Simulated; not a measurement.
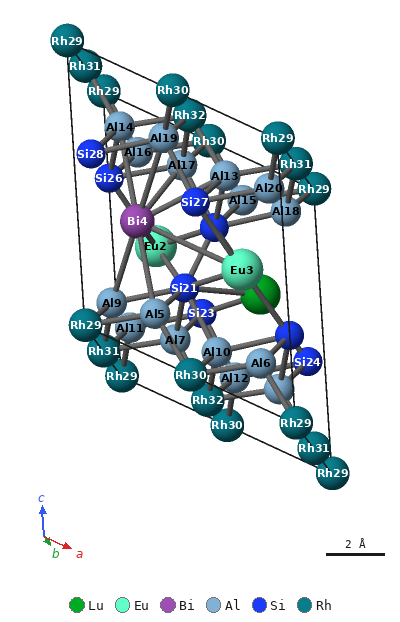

*The structure as given in the input (ball-and-stick view of the cell of the calculation, seen at an oblique angle; atoms are numbered from 1 in the order of the input). An atom can appear more than once, as a periodic image.*

## Single-point calculation of Eu$_{2}$LuAl$_{16}$BiRh$_{4}$Si$_{8}$ (part 1 of 3)

- system: Eu$_{2}$LuAl$_{16}$BiRh$_{4}$Si$_{8}$ (32 atoms in the cell)
- method: DFT PBE, scalar-relativistic, plane waves, PAW, spin-polarised

The structure derives from an entry of the Crystallography Open Database. It belongs to a series of runs on one base structure; here: search for the state of the open shells. Figures and captions count atoms from 1; the log counts them from 0 in places.

### Input file
```yaml
crystal:
  lattice:
    - [0.0, -8.3406758976, 0.0]
    - [8.3406758976, 0.0, 0.0]
    - [-4.1703379488, 4.1703379488, 8.2956472473]
  atoms:
    - { symbol: Lu, position: [0.7475953084, 0.7489403278, 0.5000991153] }
    - { symbol: Eu, position: [0.2515258215, 0.7475900317, 0.4993045452], spin: 6.0 }
    - { symbol: Eu, position: [0.7481104689, 0.2469511079, 0.4981568076], spin: 6.0 }
    - { symbol: Bi, position: [0.2492434765, 0.2515067889, 0.497811262] }
    - { symbol: Al, position: [0.3338825203, 0.0840179953, 0.1728013045] }
    - { symbol: Al, position: [0.8368676289, 0.0829335986, 0.1700764179] }
    - { symbol: Al, position: [0.3433242196, 0.5848605588, 0.1738024257] }
    - { symbol: Al, position: [0.8362290719, 0.5869805781, 0.1693919417] }
    - { symbol: Al, position: [0.0845509207, 0.3354004669, 0.1698685727] }
    - { symbol: Al, position: [0.5838191262, 0.3322144786, 0.1676832871] }
    - { symbol: Al, position: [0.0855887747, 0.8345068777, 0.171932518] }
    - { symbol: Al, position: [0.5835941084, 0.8308801027, 0.1662594174] }
    - { symbol: Al, position: [0.6673132243, 0.4110022817, 0.8296403747] }
    - { symbol: Al, position: [0.1654671127, 0.4167954988, 0.8311564298] }
    - { symbol: Al, position: [0.6633109754, 0.9145149284, 0.8316856755] }
    - { symbol: Al, position: [0.1645921261, 0.9142579263, 0.828973998] }
    - { symbol: Al, position: [0.4174169931, 0.6685421904, 0.8268518979] }
    - { symbol: Al, position: [0.9114191593, 0.6691694512, 0.834056028] }
    - { symbol: Al, position: [0.4176193298, 0.1676932483, 0.8338001097] }
    - { symbol: Al, position: [0.9178669093, 0.1649182639, 0.8273680092] }
    - { symbol: Si, position: [0.4315636356, 0.4253793973, 0.3573617901] }
    - { symbol: Si, position: [0.9284824973, 0.4326553158, 0.3621510906] }
    - { symbol: Si, position: [0.4267974923, 0.9247948506, 0.3547380267] }
    - { symbol: Si, position: [0.9294209512, 0.9291086724, 0.35876392] }
    - { symbol: Si, position: [0.5717035991, 0.5715324218, 0.6435005812] }
    - { symbol: Si, position: [0.0733237673, 0.5713029432, 0.645769417] }
    - { symbol: Si, position: [0.5686442239, 0.069408065, 0.6425212895] }
    - { symbol: Si, position: [0.0734403322, 0.070519929, 0.6422794218] }
    - { symbol: Rh, position: [0.0035283821, 0.0037404243, 0.0046369743] }
    - { symbol: Rh, position: [0.5041946909, -0.0012520871, 0.0012309284] }
    - { symbol: Rh, position: [0.0031419638, 0.5010359156, 0.0032511033] }
    - { symbol: Rh, position: [0.4978041817, 0.4989759572, -0.001082491] }
basis:
  ecutwfc: 420
kpoints:
  mp_grid: { grid: [1, 1, 1], shift: [0.0, 0.0, 0.0] }
hamiltonian:
  xc: pbe
scf:
  occupations: { method: gaussian, width: 0.05 }
output:
  forces: true
  stress: true
  eigenvalues: true
  populations: true
  hubbard: { sites: [{ species: Eu, l: f }] }
magnetization:
  spin_polarized: true
```

Machine: 8 threads of AMD EPYC (Zen 3), 32 GiB of memory available, shared host.

Launched with:
```bash
dft run input.yaml --threads 8 --pin off --max-ram 14336MiB --backend cpu --events-out ev --progress --plain --runs-dir out
```

### Log
```
Warning: where an SCF of this run starts from atoms to list the orders of its open shells, Eu (sites 1, 2, from 0) starts with 6.32 μB on its 4f shell, in the place of the 6.00 μB that the deck gives it: an open f shell starts with all that it can hold by Hund's first rule. To start from spheres of the given moment, type scf.initial_density.shell_occupations: []
Lu: projections on atomic orbitals take those of the free atom [Kr 4d10] 4f14 5s2 5p6 5d1 6s2, of charge +0.00 (hamiltonian.pseudopotentials.projection_atoms); the dataset's partial waves leave at most 5.1e-5 of an orbital's norm unspanned inside its sphere
Eu: projections on atomic orbitals take those of the free atom [Kr 4d10] 4f7 5s2 5p6 5d0 6s2, of charge +0.00 (hamiltonian.pseudopotentials.projection_atoms); the dataset's partial waves leave at most 1.0e-3 of an orbital's norm unspanned inside its sphere
Engine: dft, x86_64-unknown-linux-gnu
Pseudopotentials: kind: paw
Pseudopotential: Lu, paw, valence charge 25, recommended cutoff 420 eV (normal), Lu.paw
Pseudopotential: Eu, paw, valence charge 17, recommended cutoff 420 eV (normal), Eu.paw
Pseudopotential: Bi, paw, valence charge 15, recommended cutoff 420 eV (normal), Bi.paw
Pseudopotential: Al, paw, valence charge 3, recommended cutoff 420 eV (normal), Al.paw
Pseudopotential: Si, paw, valence charge 4, recommended cutoff 420 eV (normal), Si.paw
Pseudopotential: Rh, paw, valence charge 17, recommended cutoff 420 eV (normal), Rh.paw
Functional definition: PBE
  parameter kappa = 0.804
  parameter beta = 0.06672455060314922
  exchange = pbe_x(kappa = kappa, mu = beta*pi^2/3)
  correlation = pbe_c(beta = beta)
Crystal: 32 atoms, lattice volume = 577.102 Å³
Basis set: ecut = 420 eV, 11183 PW (Γ), exchange–correlation on 120×120×144 points (8 copies of the dense FFT grid, shifted against one another)
Bands: 149, of which v1, the nominal top of the filled ones, is band 111 counted from 1 (110 counted from 0)
Symmetry: 1 space group operations
Space group: P1 (ITA 1), of the structure as read, at distance tolerance 8.3e-5 Å
Magnetic group: BNS 1.1 (UNI 1), of the structure as read, at distance tolerance 8.3e-5 Å
k-points: 1
Non-local potential: Lu, projectors of the file, l = 0: 3, l = 1: 2, l = 2: 2, l = 3: 3
Non-local potential: Eu, projectors of the file, l = 0: 3, l = 1: 2, l = 2: 2, l = 3: 3
Non-local potential: Bi, projectors of the file, l = 0: 2, l = 1: 2, l = 2: 2, l = 3: 2
Non-local potential: Al, projectors of the file, l = 0: 2, l = 1: 2, l = 2: 1
Non-local potential: Si, projectors of the file, l = 0: 2, l = 1: 2, l = 2: 2
Non-local potential: Rh, projectors of the file, l = 0: 3, l = 1: 2, l = 2: 2, l = 3: 1
PAW form: soft (Blöchl's): semilocal exchange-correlation on the pseudo side does not see the compensation charge
PAW one-centre angular grid: Lu, 590 points (default); XC on 64 Gauss nodes
PAW one-centre angular grid: Eu, 590 points (default); XC on 64 Gauss nodes
PAW one-centre angular grid: Bi, 590 points (default); XC on 64 Gauss nodes
PAW one-centre angular grid: Al, 110 points (default); XC on 64 Gauss nodes
PAW one-centre angular grid: Si, 110 points (default); XC on 64 Gauss nodes
PAW one-centre angular grid: Rh, 590 points (default); XC on 64 Gauss nodes
Initial density: superposition of atomic densities (chi_scale 0.1, normalization cell, long waves kept (reshape's long-wave potential 0.25 eV rms))
Starting moments: Σ|m| = 12 μB on 2 of 32 sites
Initial wavefunctions: pseudopotential atomic-orbital guess
Functional: x = pbe(κ = 0.804, μ = 0.2195149727645171), c = pbe(β = 0.06672455060314922)
```

The PBE single point behind this (32 atoms in its input) took 9.6 s of wall time on 8 threads of AMD EPYC 7R43 (Zen 3). The machine was shared, and the program was a development build.
